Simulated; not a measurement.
# SrMoO₃: electron bands

SrMoO₃ (space group Pm3̄m, No. 221), a = 3.952 Å. The plot shows bands computed with PBEsol (a plane-wave cutoff of 1143 eV and 8 × 8 × 8 k-points). Dots are the computed points. Zero is the Fermi level.

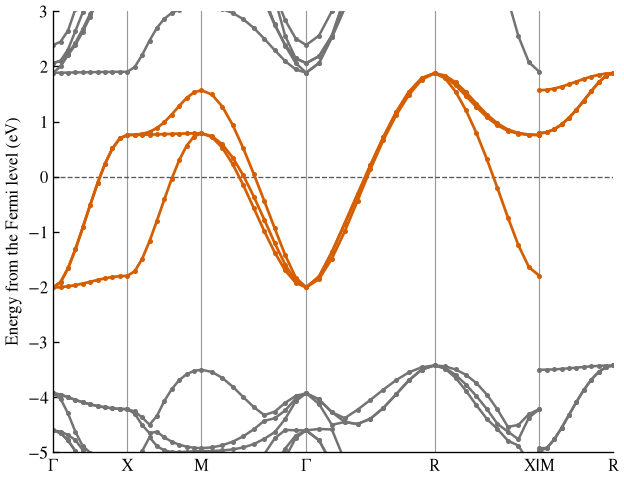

Three bands cross the Fermi level on these lines, so there is no gap. The lowest of them runs from −2.01 eV at Γ to 1.88 eV at R. The run leaves out spin–orbit coupling, which splits some of these bands by up to a few tenths of an eV.

Run time: 64 s on 4 threads of Arm Neoverse V2, shared host (SCF, optical response and bands, PBEsol, SrMoO3, 5 atoms, k-mesh 8×8×8, cutoff 1142.9 eV, dense mesh 10×10×10).
